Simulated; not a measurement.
# Ga_Al in Al2O3 (R-3c): charge-transition levels and formation energies

Charge states of Ga_Al in Al2O3 (R-3c), set against the band edges. Model: a cell of 80 host atoms with 1 Al taken out and 1 Ga put in.

Main program and level: unnamed code; place-levels on PBEsol runs: charge-transition levels and formation energies with image-charge correction and potential alignment at the atomic sites; PAW set soft_1.

The experiments to compare with:

For Al2O3, alpha (corundum) (high-purity reference sample), “Multi-petahertz electron interference in Cr:Al2O3 solid-state material” (2018, pmc:5906618) quotes earlier work: band gap (optical band gap of host from absorption) 8.7 eV [literature value quoted for a high-purity sample; optical absorption edge, temperature …].

## 1. The structure

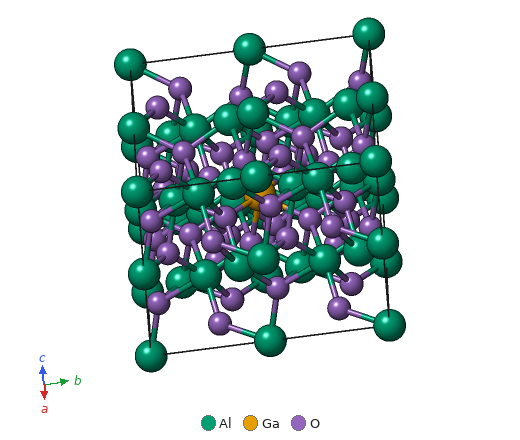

Start, viewed slightly off an axis; aluminium teal, gallium orange, oxygen purple. Bonds to atoms that aren't drawn are left out. Some periodic images of atoms are drawn too.

The cell holds 80 atoms: 31 Al, 1 Ga and 48 O. Cell: a = 10.278 Å, b = 10.278 Å, c = 10.278 Å, α = 55.3°, β = 55.3°, γ = 55.3°. It derives from Al2O3 (space group R-3c). Nearest the centre at fractional (0.426, 0.426, 0.426): Ga2 at 0.00 Å, O49 at 1.86 Å, O20 at 1.86 Å, O26 at 1.86 Å, O47 at 1.97 Å, O25 at 1.97 Å, O18 at 1.97 Å, Al1 at 2.66 Å.

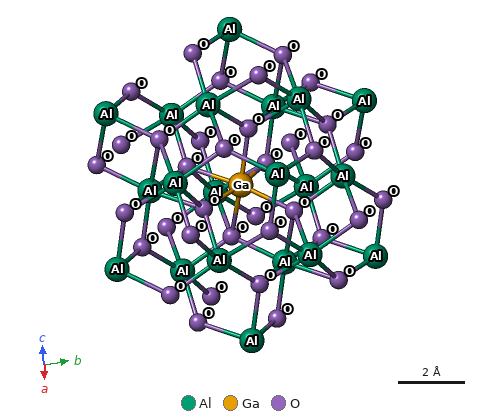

The atoms within 5 Å of the centre.

The host's dielectric constants go in as inputs: (3.29, 3.29, 3.26) for the electrons alone, (9.66, 9.66, 11.75) with the ions, from a response run on this crystal (DFPT, PBEsol) at that run's own cell.

The cell's shortest repeat is 9.5 Å.

## 2. Charge states

Levels follow from differences of total energies between charge states, each relaxed by itself.

Random displacements of about 0.05 Å break the site symmetry at the start, so that the relaxation can reach a distorted minimum if there is one. Forces are taken at one point at (¼, ¼, ¼). The cell holds 1 electron more than the neutral one, with a uniform background that keeps it neutral on the whole. The electron count is odd, so at least one spin is unpaired; this run locks the moment at 1 μB.

The sampling was tested on the host first: at the k-points planned (1x1x1 shifted 0.25 0.25 0.25) its energy lies 0.004 eV an atom from the dense-mesh value, under the bound of 0.02 eV set for this test; that bounds the host's error, not the defect's.

One state's input; the others differ in charge, spin, start and seed, and in occupations where the table says so.

Contents of qm1_M1.relax/input.yaml:

```yaml
crystal:
  lattice:
    - [4.77330533, 2.75586912, 8.67524507]
    - [-4.77330533, 2.75586912, 8.67524507]
    - [0.0, -5.51173823, 8.67524507]
  atoms:
    - { symbol: Al, position: [0.3239766, 0.3239766, 0.3239766] }
    - { symbol: Ga, position: [0.4260234, 0.4260234, 0.4260234] }
[... 8 atom lines left out ...]
    - { symbol: Al, position: [0.3239766, 0.3239766, 0.8239766] }
[... 4 atom lines left out ...]
    - { symbol: O, position: [0.47208415, 0.125, 0.77791585] }
[... 1 atom line left out ...]
    - { symbol: O, position: [0.375, 0.22208415, 0.52791585] }
[... 1 atom line left out ...]
    - { symbol: O, position: [0.27791585, 0.47208415, 0.625] }
    - { symbol: Al, position: [0.3239766, 0.8239766, 0.3239766] }
[... 3 atom lines left out ...]
    - { symbol: O, position: [0.22208415, 0.52791585, 0.375] }
    - { symbol: O, position: [0.47208415, 0.625, 0.27791585] }
[... 2 atom lines left out ...]
    - { symbol: O, position: [0.125, 0.77791585, 0.47208415] }
[... 3 atom lines left out ...]
    - { symbol: Al, position: [0.0739766, 0.5739766, 0.5739766] }
[... 4 atom lines left out ...]
    - { symbol: O, position: [0.375, 0.72208415, 0.52791585] }
[... 2 atom lines left out ...]
    - { symbol: Al, position: [0.8239766, 0.3239766, 0.3239766] }
[... 5 atom lines left out ...]
    - { symbol: O, position: [0.52791585, 0.375, 0.22208415] }
[... 1 atom line left out ...]
    - { symbol: O, position: [0.625, 0.27791585, 0.47208415] }
    - { symbol: O, position: [0.77791585, 0.47208415, 0.125] }
[... 2 atom lines left out ...]
    - { symbol: Al, position: [0.5739766, 0.0739766, 0.5739766] }
[... 3 atom lines left out ...]
    - { symbol: O, position: [0.52791585, 0.375, 0.72208415] }
[... 5 atom lines left out ...]
    - { symbol: Al, position: [0.5739766, 0.5739766, 0.0739766] }
[... 1 atom line left out ...]
    - { symbol: O, position: [0.72208415, 0.52791585, 0.375] }
[... 14 atom lines left out ...]
    - { symbol: O, position: [0.77791585, 0.97208415, 0.625] }
  host:
    repeats: [2, 2, 2]
    atoms:
      - { symbol: Al, position: [0.6479532, 0.6479532, 0.6479532] }
      - { symbol: Al, position: [0.8520468, 0.8520468, 0.8520468] }
      # ... 8 more atoms of the perfect host
total_charge: -1
basis:
  ecutwfc: 420
  xc_grid: 2
hamiltonian:
  xc: pbesol
  pseudopotentials: { kind: paw, paw: { folder: soft_1 }, xc_functional: pbe }
kpoints:
  mp_grid: { grid: [1, 1, 1], shift: [0.25, 0.25, 0.25] }
magnetization:
  spin_polarized: true
  initial_magnetization: 1
  spin_locking: { lock_magnetization: hard }
scf:
  occupations: { method: fixed }
  max_iter: 60
output:
  forces: true
  charged_corrections:
    epsilon: [3.29, 3.29, 3.26]
    static_epsilon: [9.66, 9.66, 11.75]
    defect_position: [0.426023, 0.426023, 0.426023]
relax:
  f_tol: 0.02
  max_steps: 80
  random_displacement: { amplitude: 0.05, seed: 9921 }
checkpoint:
  write: "../qm1_M1.relax.run"
  compress: false
  write_wavefunctions: true
  write_every: 100000
```

Run with:

```bash
$ dft run input.yaml --threads 4 --pin off --max-ram 7536MiB --backend cpu --events-out ev --progress --plain --runs-dir out
```

The relaxed structure is kept and the sampling changed to a 2×2×2 shifted mesh.

The run of this state that the levels use, under PBEsol:

Contents of qm1_M1.point/input.yaml:

```yaml
crystal:
  checkpoint: "../qm1_M1.relax.run"
  host: checkpoint
total_charge: -1
basis:
  ecutwfc: 420
  xc_grid: 2
hamiltonian:
  xc: pbesol
  pseudopotentials: { kind: paw, paw: { folder: soft_1 }, xc_functional: pbe }
kpoints:
  mp_grid: { grid: [2, 2, 2], shift: [0.5, 0.5, 0.5] }
magnetization:
  spin_polarized: true
  initial_magnetization: 1
  spin_locking: { lock_magnetization: hard }
scf:
  occupations: { method: fermi_dirac, width: 0.01 }
  max_iter: 60
output:
  forces: true
  eigenvalues: true
  charged_corrections:
    epsilon: [3.29, 3.29, 3.26]
    static_epsilon: [9.66, 9.66, 11.75]
    defect_position: [0.426023, 0.426023, 0.426023]
  eigenstates: { localisation: true }
  populations: true
  efg: {}
  band_densities: [{ bands: [v1, v1] }, { bands: [c1, c1] }]
  write_density: true
  write_potential: true
  volumetric_format: npy
checkpoint:
  read: "../qm1_M1.relax.run"
  write: "../qm1_M1.point.run"
  compress: false
  write_wavefunctions: false
  write_every: 100000
```

Relaxations under PBEsol at one point at (¼, ¼, ¼); times on 4 threads of Intel Xeon Platinum 8175M at 2.50GHz (Skylake/Cascade Lake), shared host:

| charge | moment (μB) | occupations | outcome | steps | largest displacement against the far atoms (Å) | time |
| --- | --- | --- | --- | --- | --- | --- |
| −1 | 1 | fixed | converged | 8 | 0.21 | 1.8 min |
| 0 | 0 | fixed | converged | 4 | 0.06 | 31 s |
| +1 | 1 | fixed | converged | 8 | 0.07 | 2.2 min |

Single points under PBEsol at a 2×2×2 shifted mesh; times on 4 threads of Intel Xeon Platinum 8175M at 2.50GHz (Skylake/Cascade Lake), shared host:

| charge | moment (μB) | occupations | outcome | time |
| --- | --- | --- | --- | --- |
| −1 | 1 | fermi-dirac | converged | 2.1 min |
| 0 | 0 | fermi-dirac | converged | 62 s |
| +1 | 1 | fermi-dirac | converged | 2.3 min |

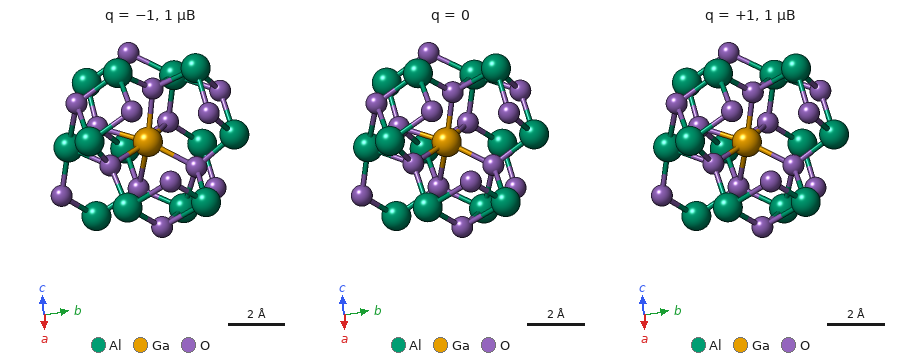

The structures near the centre after relaxation with PBEsol, by charge.

Distances (Å) from Ga2 to the nearest atoms after relaxation with PBEsol:

| charge | moment (μB) | 1. | 2. | 3. | 4. | 5. | 6. |
| --- | --- | --- | --- | --- | --- | --- | --- |
| −1 | 1 | O 1.97 | O 1.97 | O 1.97 | O 2.23 | O 2.23 | O 2.23 |
| 0 | 0 | O 1.90 | O 1.90 | O 1.90 | O 2.06 | O 2.06 | O 2.06 |
| +1 | 1 | O 1.89 | O 1.90 | O 1.90 | O 2.06 | O 2.06 | O 2.06 |

## 3. Levels against the band edges, PBEsol

A charged cell interacts with its images and the background, and its potential has another zero than the host's. place-levels removes the first by a point-charge model, screened by the static dielectric constant since the ions have relaxed around the charge, and the second by comparing potentials at atoms far from the defect.

The host is a run of the defect-free crystal in the same cutoffs, grids and k-points, so that basis and sampling errors cancel in part in the differences. The host is run in a cell of 10 atoms on a matching mesh. Its band edges are searched through the zone by a band path, so the gap is smaller than, or equal to, that on the mesh. Chemical potentials are energies per atom of Al (fcc) and Ga (alpha-Ga (Cmce)), run with the same functional and cutoff.

Contents of levels.point.yaml:

```yaml
host:
  run: host.point.run
states: [qm1_M1.point.run, q0.point.run, qp1_M1.point.run]
geometry_from:
  qm1_M1.point.run: qm1_M1.relax.run
  q0.point.run: q0.relax.run
  qp1_M1.point.run: qp1_M1.relax.run
  host.point.run: host.relax.run
chemical_potentials:
  Al:
    energy: -524.554572
    dataset: <sha256 of the dataset>
  Ga:
    energy: -3743.205341
    dataset: <sha256 of the dataset>
epsilon: [3.29, 3.29, 3.26]
static_epsilon: [9.66, 9.66, 11.75]
vertical:
  - { from: qm1_M1.point.run, to: qm1_M1.point_neutral.run }
  - { from: qp1_M1.point.run, to: qp1_M1.point_neutral.run }
```

Run with:

```bash
$ dft place-levels levels.point.yaml -- --threads 4 --pin off --max-ram 7536MiB
```

Numbers of over 12 decimals in the logs are rounded to 6 here.

Output:

```text
[... repeated set-up lines and file paths are left out, and long positions are rounded to six places ...]
(+1/0) 0.000 eV above the valence edge (-0.212 eV without the band-filling correction), 6.038 eV under the conduction edge
(0/-1) 6.384 eV above the valence edge, in the conduction band
formation energy of charge +1: +3.049 eV with the Fermi level at the valence edge
formation energy of charge 0: +3.049 eV with the Fermi level at the valence edge
formation energy of charge -1: +9.433 eV with the Fermi level at the valence edge
vertical -1 to 0: no energy, since no alignment is typed
  the change from vertical[0].from (qm1_M1.point.run) to vertical[0].to (qm1_M1.point_neutral.run): by its potential at epsilon [3.29, 3.29, 3.26] it stands at 0.438 0.438 0.437, with an rms radius of about 2.0 Å (1.1 1.1 1.1 Å across the planes of the cell's [...]
vertical +1 to 0: no energy, since no alignment is typed
  the change from vertical[1].from (qp1_M1.point.run) to vertical[1].to (qp1_M1.point_neutral.run): by its potential at epsilon [3.29, 3.29, 3.26] it stands at 0.399 0.369 0.442, with an rms radius of about 5.5 Å (3.2 3.1 3.3 Å across the planes of the cell's [...]
  edges by pbesol, gap 6.038 eV; the host is sampled to repeats of 19.09 Å
  the defect's cells are sampled to repeats of 19.09 Å, like sampling
  charge +1: -47054.0579 eV with its correction of +0.253 eV, at epsilon [9.66, 9.66, 11.75], aligned at sites: +0.0240 eV, mean over 29 atomic sites at or beyond 4.77 Å from the defect at [0.4260, 0.4260, 0.4260], with +0.000000 for the charge's moments and [...]
  states[2] (qp1_M1.point.run): levels filled in part (TS 0.006 eV): its energy is of no whole electron's
  charge 0: +0.000 eV for its dipole among its images, +0.000 omitted
  charge -1: -47032.8756 eV with its correction of +0.139 eV, at epsilon [9.66, 9.66, 11.75], aligned at sites: +0.0897 eV, mean over 29 atomic sites at or beyond 4.77 Å from the defect at [0.4260, 0.4260, 0.4260], with +0.000000 for the charge's moments and [...]
  of states[2] (qp1_M1.point.run): it parts from the run at its places by a charge that spreads by about 3.3 Å along one vector (1.4 Å or more is wide), by its potential at epsilon [3.29, 3.29, 3.26], taken for that of held ions (one typed too small widens [...]
  vertical[1].from (qp1_M1.point.run): levels filled in part (TS 0.006 eV): its energy is of no whole electron's
  of vertical[1].from (qp1_M1.point.run): its moments are held at its close (magnetization.spin_locking), by a field of 0.001 eV a Bohr magneton, and its energy and levels are of the state that this holds: a run that lets them go can end lower; [...]
```

Elapsed: 0.51 s, on 4 threads of Intel Xeon Platinum 8175M at 2.50GHz (Skylake/Cascade Lake), shared host.

Levels between the charges placed, in eV above the valence top:

|  | gap (eV) | (+1/0) | (0/−1) |
| --- | --- | --- | --- |
| PBEsol | 6.04 | 0.00 | 6.38 |

Corrections by state:

| charge | moment (μB) | image terms and alignment (eV) | band filling (eV) | ε used | over the lowest of its charge, as the program ranks them, band filling apart (eV) |
| --- | --- | --- | --- | --- | --- |
| +1 | 1.0 | 0.253 | -0.212 | principal values (9.66, 9.66, 11.75) | 0.000 |
| 0 | 0.0 | 0.000 | - | - | 0.000 |
| −1 | 1.0 | 0.139 | - | principal values (9.66, 9.66, 11.75) | 0.000 |

The charged structures listed were also run neutral, and place-levels reads from each pair, by the potential or the spins, how wide the charge is by which they differ; that can be the carrier of either run.

| charge | rms radius (Å) | spread where it is widest against the cell (Å) | wide from (Å) | reading |
| --- | --- | --- | --- | --- |
| +1 | 5.5 | 3.27 | 1.36 | wide |
| −1 | 2.0 | 1.15 | 1.36 | narrow |

The neutral runs of these pairs need not share the spin of the lowest neutral state, and very wide values only mean spread over the cell.

From the program's caveats on the states, each cut to its opening words:

- charge +1 (1 μB): it parts from the run at its places by a charge that spreads by about 3.3 Å along one vector (1.4 Å or more is wide), by its potential at epsilon [3.29, 3.29, [...]
- charge +1 (1 μB): a band-filling correction moves a carrier to the host's band edge, which changes its energy by -0.212 eV
- charge +1 (1 μB): its moments are held at its close (magnetization.spin_locking), by a field of 0.001 eV a Bohr magneton, and its energy and levels are of the state that this [...]

The host's formation energy from the elements is -3.093 eV per atom; it sets how far the chemical potentials can move.

Formation energies (eV), Al-rich (Δμ(Al) = 0.00 eV, Δμ(O) = -5.15 eV, Δμ(Ga) = 0.00 eV):

| charge | Fermi level at the valence top | at the conduction bottom |
| --- | --- | --- |
| +1 | 3.05 | 9.09 |
| 0 | 3.05 | 3.05 |
| −1 | 9.43 | 3.40 |

Formation energies (eV), O-rich (Δμ(O) = 0.00 eV, Δμ(Al) = -7.73 eV, Δμ(Ga) = 0.00 eV):

| charge | Fermi level at the valence top | at the conduction bottom |
| --- | --- | --- |
| +1 | -4.68 | 1.36 |
| 0 | -4.68 | -4.68 |
| −1 | 1.70 | -4.34 |

The charge transition levels (eV, zero at the valence-band top of the host):

|  | conduction bottom | valence top |
| --- | --- | --- |
| Ga_Al | 6.04 | 0.00 |

|  | level | energy (eV) |
| --- | --- | --- |
| Ga_Al | (+1/0) | 0.00 |
| Ga_Al | (0/−1) | 6.38 |

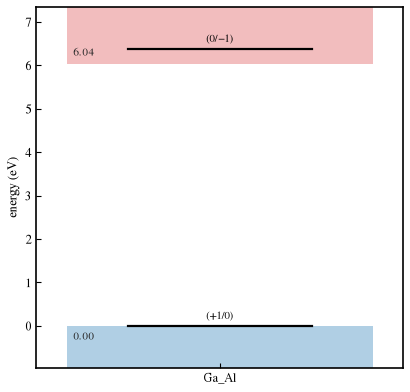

Charge transition levels. Shaded: valence and conduction bands.

## 4. Effect of the sampling

The relaxations' own energies give the levels at their sampling, for comparison.

Contents of levels.relax_mesh.yaml:

```yaml
host:
  run: host.relax.run
states: [qm1_M1.relax.run, q0.relax.run, qp1_M1.relax.run]
chemical_potentials:
  Al:
    energy: -524.554572
    dataset: <sha256 of the dataset>
  Ga:
    energy: -3743.205341
    dataset: <sha256 of the dataset>
```

Run with:

```bash
$ dft place-levels levels.relax_mesh.yaml -- --threads 4 --pin off --max-ram 7536MiB
```

Output:

```text
[...]
(0/-1) 6.194 eV above the valence edge, in the conduction band
formation energy of charge +1: +3.057 eV with the Fermi level at the valence edge
formation energy of charge 0: +3.057 eV with the Fermi level at the valence edge
formation energy of charge -1: +9.251 eV with the Fermi level at the valence edge
  edges by pbesol, gap 6.036 eV; the host is sampled to repeats of 9.55 Å
[... the lines on each state left out ...]
```

Run time: 0.16 s. Hardware: 4 threads.

Levels between neighbouring charges, in eV above the valence top:

|  | gap (eV) | (+1/0) | (0/−1) |
| --- | --- | --- | --- |
| one point at (¼, ¼, ¼) | 6.04 | 0.00 | 6.19 |
| a 2×2×2 shifted mesh | 6.04 | 0.00 | 6.38 |

Going from one point at (¼, ¼, ¼) to a 2×2×2 shifted mesh moves the levels that carry no band-filling term by up to 0.19 eV and formation energies against the elements by up to 0.18 eV; band-filling terms, which differ between samplings, are in these energies.

## 5. What came out

```yaml
gap_of_the_host: 6.04 eV (PBEsol)
level_plus_1_over_0: 0.00 eV above the valence top (-0.21 eV above the valence top without the band-filling term)
level_0_minus_1: 6.38 eV above the valence top, past the conduction bottom
lowest_of_the_charges_placed_just_above_the_valence_top_0p02_ev: 0
lowest_of_the_charges_placed_just_below_the_conduction_bottom_0p02_ev: 0
lowest_formation_energy_at_mid_gap_of_the_charges_run_al_rich: 3.05 eV
lowest_formation_energy_at_mid_gap_of_the_charges_run_o_rich: -4.68 eV
```

Of the charges placed (−1, 0 and +1), 0 is the lowest from 0.02 eV above the valence top to 0.02 eV below the conduction bottom, a gap of 6.04 eV. States placed: +1 at 1 μB; 0 at 0 μB; −1 at 1 μB. Other spin states or structures, where not listed, weren't placed. The program finds carriers beyond a band edge of the host and adds a band-filling term at charge +1 (-0.21 eV); steps to such a charge show no bound level, and a defect level inside a band would be read the same way. Ga is taken at its element; compounds, which aren't counted here, bound the chemical potentials and would shift these formation energies. The lowest formation energy (O-rich) is negative across the gap, so the defect would form by itself: these chemical potentials lie beyond what competing compounds allow, or the host is unstable against it. Going from one point at (¼, ¼, ¼) to a 2×2×2 shifted mesh moves the levels that carry no band-filling term by up to 0.19 eV and formation energies against the elements by up to 0.18 eV; band-filling terms, which differ between samplings, are in these energies. What this leaves open: PBEsol makes the gap too small and tends to spread out bound carriers; where a gas molecule sets a chemical potential or the host's formation energy, its binding is uncorrected; force components of up to 0.40 eV/Å remain in a run at the final settings.

Computed beside measured:

| quantity | measured | PBEsol |
| --- | --- | --- |
| band gap (least gap of the host; the measured gap is an optical one, which needn't be the least gap) (eV) | 8.7 | 6.04 (-2.66 eV) |

Measured values from pmc:5906618 (2018).

How well it matches: The band gap is off by -2.66 eV: a clear miss. Local and semilocal functionals usually give gaps below the measured ones. An optical gap can lie under the band gap by the exciton's binding. Zero-point and thermal motion shift the measured gap.

[Logs are printed without paths, hosts, clocks, repeated set-up lines and the standing remarks that a program may print on its own settings, such as how far it seeks lower states.]

[Hosts, paths, dates, database ids (printed as entryN), source tags and the programs' standing remarks are cut or masked in the printed files.]

[Where a table of states has a column of steps, it counts the stored structures, which are thinned; the runs took as many ionic steps or more.]

[A defect's name tells the site on which it was built; relaxed atoms can leave that site.]

[For some hosts the program warned that the k-mesh of the response run may be too coarse for force constants and the static dielectric constant; such warnings are not shown here.]
